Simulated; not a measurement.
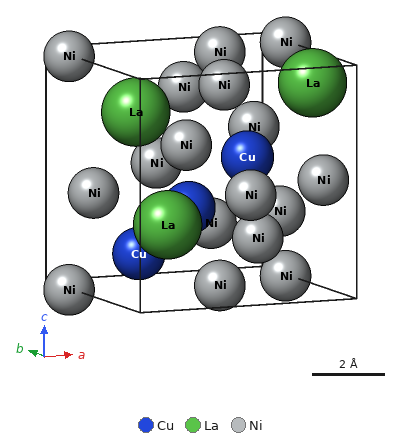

Figure 1. The starting structure (spheres-only view of the cell of the calculation, seen slightly off an axis). An atom can appear more than once, as a periodic image.

Geometry relaxation, with input and output: LaCuNi₄ (part 1 of 5)

LaCuNi₄ (disordered cell, 18 atoms in the cell), computed with DFT PBEsol, scalar-relativistic, plane waves, PAW, spin-polarised.

The structure derives from a Materials Project entry. It belongs to a series of runs on one base structure; here: the quenched cell relaxed, volume free. Figures and captions count atoms from 1; the log counts them from 0 in places.

### The program's output
```
La: projections on atomic orbitals take those of the free atom [Kr 4d10] 4f0 5s2 5p6 5d1 6s2, of charge +0.00 (hamiltonian.pseudopotentials.projection_atoms); the dataset's partial waves leave at most 1.9e-5 of an orbital's norm unspanned inside its sphere
Engine: dft, aarch64-unknown-linux-gnu
Pseudopotentials: kind: paw
Pseudopotential: Cu, paw, valence charge 19, recommended cutoff 420 eV (normal), Cu.paw
Pseudopotential: La, paw, valence charge 11, recommended cutoff 420 eV (normal), La.paw
Pseudopotential: Ni, paw, valence charge 18, recommended cutoff 420 eV (normal), Ni.paw
Functional definition: PBEsol
  exchange = pbesol_x
  correlation = pbesol_c
Crystal: 18 atoms, lattice volume = 287.803 Å³
Basis set: ecut = 420 eV, 5575 PW (Γ), exchange–correlation on 90×90×90 points (8 copies of the dense FFT grid, shifted against one another)
Bands: 186, of which v1, the nominal top of the filled ones, is band 153 counted from 1 (152 counted from 0)
Symmetry: 1 space group operations
Space group: P1 (ITA 1), of the structure as read, at distance tolerance 6.6e-5 Å
Magnetic group: BNS 1.1 (UNI 1), of the structure as read, at distance tolerance 6.6e-5 Å
k-points: 1
Non-local potential: Cu, projectors of the file, l = 0: 3, l = 1: 2, l = 2: 3, l = 3: 1
Non-local potential: La, projectors of the file, l = 0: 3, l = 1: 2, l = 2: 2, l = 3: 3
Non-local potential: Ni, projectors of the file, l = 0: 3, l = 1: 2, l = 2: 3, l = 3: 1
PAW form: soft (Blöchl's): semilocal exchange-correlation on the pseudo side does not see the compensation charge
PAW frozen core: Cu, regenerated for the run's functional, and the local potential with it (the file was generated under x = pbe(κ = 0.804, μ = 0.2195149727645171), c = pbe(β = 0.06672455060314922))
PAW frozen core: La, regenerated for the run's functional, and the local potential with it (the file was generated under x = pbe(κ = 0.804, μ = 0.2195149727645171), c = pbe(β = 0.06672455060314922))
PAW frozen core: Ni, regenerated for the run's functional, and the local potential with it (the file was generated under x = pbe(κ = 0.804, μ = 0.2195149727645171), c = pbe(β = 0.06672455060314922))
PAW one-centre angular grid: Cu, 590 points (default); XC on 64 Gauss nodes
PAW one-centre angular grid: La, 590 points (default); XC on 64 Gauss nodes
PAW one-centre angular grid: Ni, 590 points (default); XC on 64 Gauss nodes
Initial density: superposition of atomic densities (chi_scale 0.1, normalization cell, long waves kept (reshape's long-wave potential 0.03 eV rms))
Starting moments: Σ|m| = 2.376 μB on 12 of 18 sites
Initial wavefunctions: pseudopotential atomic-orbital guess
Functional: x = pbesol(κ = 0.804, μ = 0.12345679012345678), c = pbesol(β = 0.046)
SCF iter   1: F=—  HF=-107979.524616 eV  |F-HF|=—  |Δ(HF+E_count)|=         —  Δρ=4.77e-1 (↑4.73e-1 ↓4.77e-1)  dr2=3.08e3  dr2_m=5.14e-1  M=0.548 μB ∫|m|=0.790 μB  β_m=0.30  ethr=3.10e-3  ⟨swp⟩=5.5  Hψ=1264  notcnv=0
preconditioner: auto → Kerker (q_TF=auto, 2.756 Å⁻¹)  [metal: Δε(μ)=0.024 eV  Ē_g=5.375 eV  σ=0.050 eV  W_gap=0.26  n_scr=92 (ndim 8)  ℏωp=29.4 eV  f_vac=0.000  D(μ)=45.12/eV (n_scr^D=738)]
spin=Collinear: Kerker preconditioning applied to the charge; magnetization (m = ρ↑ − ρ↓) channel mixes plain (no charge-response kernel on spin).
SCF iter   2: F=—  HF=-108054.123859 eV  |F-HF|=—  |Δ(HF+E_count)|=    7.46e1  Δρ=2.34e-1 (↑2.32e-1 ↓2.34e-1)  dr2=3.67e2  dr2_m=1.61e-1  M=1.578 μB ∫|m|=1.907 μB  β_m=0.30  ethr=3.10e-3  ⟨swp⟩=5.0  Hψ=1526  notcnv=0  defer=34
preconditioner: auto → Resta (q_TF=auto, 2.756 Å⁻¹)  ε∞=11.4  [insulator: Δε(μ)=0.053 eV  Ē_g=9.126 eV  σ=0.050 eV  W_gap=0.55  n_scr=92 (ndim 8)  ℏωp=29.4 eV  f_vac=0.000  D(μ)=19.77/eV (n_scr^D=202)  ε∞_Penn≈11.4]
spin=Collinear: Resta preconditioning applied to the charge; magnetization (m = ρ↑ − ρ↓) channel mixes plain (no charge-response kernel on spin).
SCF iter   3: F=—  HF=-107936.802519 eV  |F-HF|=—  |Δ(HF+E_count)|=    1.17e2  Δρ=1.45e-1 (↑1.38e-1 ↓1.45e-1)  dr2=1.60e2  dr2_m=2.00e-1  M=0.712 μB ∫|m|=1.097 μB  β_m=0.30  ethr=3.10e-3  ⟨swp⟩=4.0  Hψ=1058  notcnv=0  defer=49
SCF iter   4: F=—  HF=-107920.778629 eV  |F-HF|=—  |Δ(HF+E_count)|=    1.60e1  Δρ=1.14e-1 (↑1.05e-1 ↓1.14e-1)  dr2=1.07e2  dr2_m=2.90e-1  M=1.598 μB ∫|m|=1.822 μB  β_m=0.30  ethr=3.10e-3  ⟨swp⟩=4.0  Hψ=781  notcnv=0  defer=44
SCF iter   5: F=—  HF=-107911.346081 eV  |F-HF|=—  |Δ(HF+E_count)|=    9.43e0  Δρ=7.19e-2 (↑6.49e-2 ↓7.19e-2)  dr2=4.28e1  dr2_m=2.16e-1  M=1.918 μB ∫|m|=2.111 μB  β_m=0.30  ethr=3.10e-3  ⟨swp⟩=3.0  Hψ=774  notcnv=0  defer=44
SCF iter   6: F=—  HF=-107909.508042 eV  |F-HF|=—  |Δ(HF+E_count)|=    1.84e0  Δρ=5.45e-2 (↑4.76e-2 ↓5.45e-2)  dr2=2.78e1  dr2_m=8.96e-2  M=1.455 μB ∫|m|=1.738 μB  β_m=0.30  ethr=3.10e-3  ⟨swp⟩=2.0  Hψ=610  notcnv=0  defer=44
SCF iter   7: F=—  HF=-107908.470116 eV  |F-HF|=—  |Δ(HF+E_count)|=    1.04e0  Δρ=3.16e-2 (↑2.60e-2 ↓3.16e-2)  dr2=1.04e1  dr2_m=2.02e-1  M=1.956 μB ∫|m|=2.261 μB  β_m=0.30  ethr=3.10e-3  ⟨swp⟩=2.0  Hψ=443  notcnv=0  defer=49
SCF iter   8: F=—  HF=-107908.361026 eV  |F-HF|=—  |Δ(HF+E_count)|=   1.09e-1  Δρ=3.30e-2 (↑2.90e-2 ↓3.30e-2)  dr2=1.05e1  dr2_m=1.22e-1  M=2.016 μB ∫|m|=2.282 μB  β_m=0.30  ethr=3.10e-3  ⟨swp⟩=2.0  Hψ=337  notcnv=0  defer=49
SCF iter   9: F=—  HF=-107907.746303 eV  |F-HF|=—  |Δ(HF+E_count)|=   6.15e-1  Δρ=2.86e-2 (↑2.27e-2 ↓2.86e-2)  dr2=6.22e0  dr2_m=1.74e-1  M=2.363 μB ∫|m|=2.642 μB  β_m=0.30  ethr=3.10e-3  ⟨swp⟩=4.0  Hψ=352  notcnv=0  defer=49
SCF iter  10: F=—  HF=-107906.972097 eV  |F-HF|=—  |Δ(HF+E_count)|=   7.74e-1  Δρ=1.44e-2 (↑1.18e-2 ↓1.44e-2)  dr2=1.54e0  dr2_m=1.06e-1  M=2.538 μB ∫|m|=2.837 μB  β_m=0.30  ethr=2.03e-3  ⟨swp⟩=2.0  Hψ=437  notcnv=0  defer=54
SCF iter  11: F=—  HF=-107906.939810 eV  |F-HF|=—  |Δ(HF+E_count)|=   3.23e-2  Δρ=1.21e-2 (↑1.11e-2 ↓1.21e-2)  dr2=7.55e-1  dr2_m=8.06e-2  M=2.589 μB ∫|m|=2.929 μB  β_m=0.30  ethr=5.03e-4  ⟨swp⟩=2.0  Hψ=559  notcnv=0  defer=54
SCF iter  12: F=—  HF=-107907.051653 eV  |F-HF|=—  |Δ(HF+E_count)|=   1.12e-1  Δρ=9.64e-3 (↑8.13e-3 ↓9.64e-3)  dr2=5.66e-1  dr2_m=7.12e-2  M=2.602 μB ∫|m|=2.970 μB  β_m=0.30  ethr=2.47e-4  ⟨swp⟩=2.0  Hψ=665  notcnv=0  defer=54
Mixer restart at iter 12: flushing history
spin-set hold released at iteration 12 (site moments contracting): the magnetisation degrees of freedom join the quasi-Newton model from the next iteration; the mixer history was flushed
SCF iter  13: F=—  HF=-107907.215785 eV  |F-HF|=—  |Δ(HF+E_count)|=   1.64e-1  Δρ=2.89e-2 (↑1.61e-2 ↓2.89e-2)  dr2=5.46e0  dr2_m=1.53e-1  M=2.666 μB ∫|m|=3.069 μB  β_m=0.12  ethr=1.85e-4  ⟨swp⟩=3.0  Hψ=537  notcnv=0  defer=54  recentre
SCF iter  14: F=—  HF=-107907.058629 eV  |F-HF|=—  |Δ(HF+E_count)|=   1.57e-1  Δρ=8.39e-3 (↑7.23e-3 ↓8.39e-3)  dr2=3.66e-1  dr2_m=6.93e-2  M=2.684 μB ∫|m|=3.059 μB  β_m=0.07  ethr=1.85e-4  ⟨swp⟩=3.0  Hψ=602  notcnv=0  defer=54
SCF iter  15: F=—  HF=-107907.063601 eV  |F-HF|=—  |Δ(HF+E_count)|=   4.97e-3  Δρ=5.49e-3 (↑5.49e-3 ↓5.45e-3)  dr2=8.31e-2  dr2_m=5.23e-2  M=2.714 μB ∫|m|=3.102 μB  β_m=0.04  ethr=1.20e-4  ⟨swp⟩=2.0  Hψ=327  notcnv=0  defer=54
SCF iter  16: F=—  HF=-107907.074379 eV  |F-HF|=—  |Δ(HF+E_count)|=   1.08e-2  Δρ=5.08e-3 (↑4.97e-3 ↓5.08e-3)  dr2=3.05e-2  dr2_m=5.37e-2  M=2.809 μB ∫|m|=3.207 μB  β_m=0.08  ethr=2.71e-5  ⟨swp⟩=1.5  Hψ=319  notcnv=0  defer=54
SCF iter  17: F=—  HF=-107907.093050 eV  |F-HF|=—  |Δ(HF+E_count)|=   1.87e-2  Δρ=4.82e-3 (↑4.72e-3 ↓4.82e-3)  dr2=1.85e-2  dr2_m=5.27e-2  M=3.007 μB ∫|m|=3.424 μB  β_m=0.31  ethr=9.97e-6  ⟨swp⟩=2.0  Hψ=578  notcnv=0  defer=54
SCF iter  18: F=—  HF=-107907.110674 eV  |F-HF|=—  |Δ(HF+E_count)|=   1.76e-2  Δρ=5.22e-3 (↑4.19e-3 ↓5.22e-3)  dr2=3.24e-2  dr2_m=4.90e-2  M=3.486 μB ∫|m|=3.961 μB  β_m=0.70  ethr=6.04e-6  ⟨swp⟩=2.0  Hψ=636  notcnv=0  defer=54
SCF iter  19: F=—  HF=-107907.141152 eV  |F-HF|=—  |Δ(HF+E_count)|=   3.05e-2  Δρ=1.37e-2 (↑4.90e-3 ↓1.37e-2)  dr2=6.44e-1  dr2_m=1.21e-1  M=3.899 μB ∫|m|=4.412 μB  β_m=0.85  ethr=6.04e-6  ⟨swp⟩=2.0  Hψ=674  notcnv=0  defer=54  recentre
SCF iter  20: F=—  HF=-107907.133004 eV  |F-HF|=—  |Δ(HF+E_count)|=   8.15e-3  Δρ=5.65e-3 (↑5.15e-3 ↓5.65e-3)  dr2=1.75e-1  dr2_m=3.14e-2  M=3.895 μB ∫|m|=4.421 μB  β_m=0.43  ethr=6.04e-6  ⟨swp⟩=2.0  Hψ=667  notcnv=0  defer=54
SCF iter  21: F=—  HF=-107907.203532 eV  |F-HF|=—  |Δ(HF+E_count)|=   7.05e-2  Δρ=1.78e-2 (↑8.02e-3 ↓1.78e-2)  dr2=1.66e0  dr2_m=1.02e-1  M=3.988 μB ∫|m|=4.607 μB  β_m=0.33  ethr=6.04e-6  ⟨swp⟩=3.0  Hψ=647  notcnv=0  defer=54  recentre
SCF iter  22: F=—  HF=-107907.135950 eV  |F-HF|=—  |Δ(HF+E_count)|=   6.76e-2  Δρ=4.77e-3 (↑2.30e-3 ↓4.77e-3)  dr2=1.22e-1  dr2_m=6.62e-3  M=3.997 μB ∫|m|=4.643 μB  β_m=0.38  ethr=6.04e-6  ⟨swp⟩=2.5  Hψ=636  notcnv=0  defer=54
SCF iter  23: F=—  HF=-107907.150867 eV  |F-HF|=—  |Δ(HF+E_count)|=   1.49e-2  Δρ=1.09e-2 (↑3.77e-3 ↓1.09e-2)  dr2=5.45e-1  dr2_m=4.25e-2  M=3.999 μB ∫|m|=4.716 μB  β_m=0.24  ethr=6.04e-6  ⟨swp⟩=2.0  Hψ=628  notcnv=0  defer=54  recentre
SCF iter  24: F=—  HF=-107907.133436 eV  |F-HF|=—  |Δ(HF+E_count)|=   1.74e-2  Δρ=2.48e-3 (↑1.32e-3 ↓2.48e-3)  dr2=2.85e-2  dr2_m=2.87e-3  M=3.999 μB ∫|m|=4.689 μB  β_m=0.22  ethr=6.04e-6  ⟨swp⟩=2.0  Hψ=672  notcnv=0  defer=54
SCF iter  25: F=—  HF=-107907.133332 eV  |F-HF|=—  |Δ(HF+E_count)|=   1.04e-4  Δρ=1.13e-3 (↑6.83e-4 ↓1.13e-3)  dr2=4.01e-3  dr2_m=9.73e-4  M=3.998 μB ∫|m|=4.682 μB  β_m=0.29  ethr=6.04e-6  ⟨swp⟩=1.5  Hψ=470  notcnv=0  defer=54
SCF iter  26: F=—  HF=-107907.133637 eV  |F-HF|=—  |Δ(HF+E_count)|=   3.05e-4  Δρ=1.05e-3 (↑6.20e-4 ↓1.05e-3)  dr2=4.22e-3  dr2_m=8.15e-4  M=3.997 μB ∫|m|=4.666 μB  β_m=0.29  ethr=1.31e-6  ⟨swp⟩=2.0  Hψ=547  notcnv=0  defer=54
SCF iter  27: F=—  HF=-107907.134032 eV  |F-HF|=—  |Δ(HF+E_count)|=   3.95e-4  Δρ=1.52e-3 (↑5.67e-4 ↓1.52e-3)  dr2=9.82e-3  dr2_m=1.10e-3  M=3.998 μB ∫|m|=4.680 μB  β_m=0.21  ethr=1.31e-6  ⟨swp⟩=2.0  Hψ=438  notcnv=0  defer=54
SCF iter  28: F=—  HF=-107907.133861 eV  |F-HF|=—  |Δ(HF+E_count)|=   1.71e-4  Δρ=3.15e-4 (↑2.74e-4 ↓3.15e-4)  dr2=2.90e-4  dr2_m=1.37e-4  M=3.998 μB ∫|m|=4.695 μB  β_m=0.26  ethr=1.31e-6  ⟨swp⟩=2.0  Hψ=421  notcnv=0  defer=54
SCF iter  29: F=—  HF=-107907.133879 eV  |F-HF|=—  |Δ(HF+E_count)|=   1.84e-5  Δρ=4.26e-4 (↑1.91e-4 ↓4.26e-4)  dr2=5.85e-4  dr2_m=1.51e-4  M=3.998 μB ∫|m|=4.696 μB  β_m=0.26  ethr=9.49e-8  ⟨swp⟩=2.0  Hψ=620  notcnv=0  defer=54
SCF iter  30: F=—  HF=-107907.133924 eV  |F-HF|=—  |Δ(HF+E_count)|=   4.53e-5  Δρ=5.02e-4 (↑2.35e-4 ↓5.02e-4)  dr2=1.12e-3  dr2_m=1.25e-4  M=3.998 μB ∫|m|=4.697 μB  β_m=0.22  ethr=9.49e-8  ⟨swp⟩=2.0  Hψ=543  notcnv=0  defer=54
SCF iter  31: F=—  HF=-107907.133947 eV  |F-HF|=—  |Δ(HF+E_count)|=   2.25e-5  Δρ=4.00e-4 (↑1.54e-4 ↓4.00e-4)  dr2=6.85e-4  dr2_m=7.50e-5  M=3.998 μB ∫|m|=4.701 μB  β_m=0.17  ethr=9.49e-8  ⟨swp⟩=3.0  Hψ=467  notcnv=0  defer=49
SCF iter  32: F=—  HF=-107907.133964 eV  |F-HF|=—  |Δ(HF+E_count)|=   1.70e-5  Δρ=1.69e-4 (↑9.07e-5 ↓1.69e-4)  dr2=1.33e-4  dr2_m=1.32e-5  M=3.998 μB ∫|m|=4.702 μB  β_m=0.15  ethr=9.49e-8  ⟨swp⟩=2.0  Hψ=549  notcnv=0  defer=49
SCF iter  33: F=—  HF=-107907.133925 eV  |F-HF|=—  |Δ(HF+E_count)|=   3.91e-5  Δρ=8.35e-5 (↑5.43e-5 ↓8.35e-5)  dr2=1.20e-5  dr2_m=7.60e-6  M=3.998 μB ∫|m|=4.702 μB  β_m=0.24  ethr=4.34e-8  ⟨swp⟩=2.0  Hψ=466  notcnv=0  defer=49
SCF iter  34: F=—  HF=-107907.133798 eV  |F-HF|=—  |Δ(HF+E_count)|=   1.27e-4  Δρ=6.53e-5 (↑5.32e-5 ↓6.53e-5)  dr2=1.10e-5  dr2_m=5.33e-6  M=3.998 μB ∫|m|=4.702 μB  β_m=0.45  ethr=3.93e-9  ⟨swp⟩=2.0  Hψ=491  notcnv=0  defer=49
SCF iter  35: F=—  HF=-107907.133801 eV  |F-HF|=—  |Δ(HF+E_count)|=   3.16e-6  Δρ=9.65e-5 (↑5.00e-5 ↓9.65e-5)  dr2=4.78e-5  dr2_m=4.55e-6  M=3.998 μB ∫|m|=4.702 μB  β_m=0.47  ethr=3.60e-9  ⟨swp⟩=2.0  Hψ=553  notcnv=0  defer=49  recentre
SCF iter  36: F=—  HF=-107907.133806 eV  |F-HF|=—  |Δ(HF+E_count)|=   4.48e-6  Δρ=1.71e-4 (↑7.72e-5 ↓1.71e-4)  dr2=1.50e-4  dr2_m=8.88e-6  M=3.998 μB ∫|m|=4.703 μB  β_m=0.30  ethr=3.60e-9  ⟨swp⟩=2.0  Hψ=571  notcnv=0  defer=49
SCF iter  37: F=—  HF=-107907.133800 eV  |F-HF|=—  |Δ(HF+E_count)|=   5.83e-6  Δρ=3.18e-5 (↑2.15e-5 ↓3.18e-5)  dr2=3.91e-6  dr2_m=9.37e-7  M=3.998 μB ∫|m|=4.703 μB  β_m=0.37  ethr=3.60e-9  ⟨swp⟩=2.0  Hψ=577  notcnv=0  defer=49
SCF iter  38: F=—  HF=-107907.133801 eV  |F-HF|=—  |Δ(HF+E_count)|=   1.08e-6  Δρ=7.56e-5 (↑2.87e-5 ↓7.56e-5)  dr2=2.72e-5  dr2_m=1.95e-6  M=3.998 μB ∫|m|=4.703 μB  β_m=0.37  ethr=1.28e-9  ⟨swp⟩=2.0  Hψ=555  notcnv=0  defer=49
SCF iter  39: F=—  HF=-107907.133800 eV  |F-HF|=—  |Δ(HF+E_count)|=   7.96e-7  Δρ=2.64e-5 (↑1.28e-5 ↓2.64e-5)  dr2=2.88e-6  dr2_m=3.26e-7  M=3.998 μB ∫|m|=4.703 μB  β_m=0.37  ethr=1.28e-9  ⟨swp⟩=2.0  Hψ=448  notcnv=0  defer=49
SCF iter  40: F=—  HF=-107907.133800 eV  |F-HF|=—  |Δ(HF+E_count)|=   1.66e-7  Δρ=4.41e-5 (↑1.64e-5 ↓4.41e-5)  dr2=8.33e-6  dr2_m=8.24e-7  M=3.998 μB ∫|m|=4.703 μB  β_m=0.28  ethr=9.43e-10  ⟨swp⟩=2.0  Hψ=432  notcnv=0  defer=49  recentre
SCF iter  41: F=—  HF=-107907.133800 eV  |F-HF|=—  |Δ(HF+E_count)|=   1.70e-7  Δρ=2.52e-5 (↑1.04e-5 ↓2.52e-5)  dr2=2.51e-6  dr2_m=3.49e-7  M=3.998 μB ∫|m|=4.703 μB  β_m=0.27  ethr=9.43e-10  ⟨swp⟩=2.0  Hψ=510  notcnv=0  defer=49
SCF iter  42: F=—  HF=-107907.133800 eV  |F-HF|=—  |Δ(HF+E_count)|=   3.41e-9  Δρ=1.67e-5 (↑7.26e-6 ↓1.67e-5)  dr2=1.18e-6  dr2_m=1.29e-7  M=3.998 μB ∫|m|=4.703 μB  β_m=0.23  ethr=8.19e-10  ⟨swp⟩=2.0  Hψ=328  notcnv=0  defer=49
SCF iter  43: F=—  HF=-107907.133800 eV  |F-HF|=—  |Δ(HF+E_count)|=   1.08e-8  Δρ=1.47e-5 (↑7.00e-6 ↓1.47e-5)  dr2=1.06e-6  dr2_m=8.72e-8  M=3.998 μB ∫|m|=4.703 μB  β_m=0.19  ethr=3.87e-10  ⟨swp⟩=2.0  Hψ=620  notcnv=0  defer=49
SCF iter  44: F=—  HF=-107907.133800 eV  |F-HF|=—  |Δ(HF+E_count)|=   4.14e-8  Δρ=6.58e-6 (↑3.49e-6 ↓6.58e-6)  dr2=1.11e-7  dr2_m=4.30e-8  M=3.998 μB ∫|m|=4.703 μB  β_m=0.24  ethr=3.47e-10  ⟨swp⟩=1.0  Hψ=323  notcnv=0  defer=49
SCF iter  45: F=—  HF=-107907.133800 eV  |F-HF|=—  |Δ(HF+E_count)|=   1.54e-9  Δρ=6.35e-6 (↑4.58e-6 ↓6.35e-6)  dr2=2.15e-7  dr2_m=2.12e-8  M=3.998 μB ∫|m|=4.703 μB  β_m=0.22  ethr=3.27e-11  ⟨swp⟩=10.5  Hψ=1665  notcnv=0
SCF iter  46: F=—  HF=-107907.133800 eV  |F-HF|=—  |Δ(HF+E_count)|=   6.37e-9  Δρ=6.93e-6 (↑3.24e-6 ↓6.93e-6)  dr2=1.99e-7  dr2_m=2.81e-8  M=3.998 μB ∫|m|=4.703 μB  β_m=0.19  ethr=3.63e-11  ⟨swp⟩=2.0  Hψ=447  notcnv=0
iter 47 did not close the SCF: its close was put off for a magnetic moment that had not settled (scf_convergence_deferred on its scf_iter line)
SCF iter  47: F=-107907.133800 eV  HF=-107907.133800 eV  |F-HF|=7.42e-8  |Δ(HF+E_count)|=   1.45e-8  Δρ=4.93e-6 (↑2.17e-6 ↓4.93e-6)  dr2=9.18e-8  dr2_m=1.51e-8  M=3.998 μB ∫|m|=4.703 μB  β_m=0.19  ethr=3.27e-11  ⟨swp⟩=2.0  Hψ=1080  notcnv=0
SCF iter  48: F=-107907.133800 eV  HF=-107907.133800 eV  |F-HF|=3.69e-8  |Δ(HF+E_count)|=   8.77e-9  Δρ=2.76e-6 (↑2.12e-6 ↓2.76e-6)  dr2=4.29e-8  dr2_m=4.45e-9  M=3.998 μB ∫|m|=4.703 μB  ethr=3.00e-11  ⟨swp⟩=2.0  Hψ=1031  notcnv=0
SCF 1 converged in 48 iterations: F = -107907.133800 eV  dr2 = 4.29e-8
  greatest PAW one-centre occupation: 1.001 electrons in one spin orbital (limit 2), on the Ni atom at site 8 (counted from 0), in its partial waves of l = 1
relax step   1: F+E_penalty+E_count = -107907.13380016 eV  Δ(F+E_penalty+E_count) = +0.000e0 eV  max|allowed force component| = 1.273e0 eV/Å  Δτ_max = 0.0000 Å  P = -9.038 GPa  Ω = 287.803 Å³  fix = [alpha, beta, gamma, b/a, c/a]  reactions: b/a -2.526, c/a +1.792 GPa; alpha -1.026, beta +2.224, gamma +1.240 GPa/rad  (48 SCF iters, dr2 threshold 1.00e-7 eV, accepted)
```

Run time: the PBEsol cell relaxation behind this (18 atoms in its input) took 2.6 min of wall time on 8 threads of Arm Neoverse N1, with a peak memory of 0.73 GiB. The command was `dft run input.yaml --threads 8 --pin off --max-ram 14336MiB --backend cpu --events-out ev --progress --plain --runs-dir out`. The host was shared, and the program was a development build.
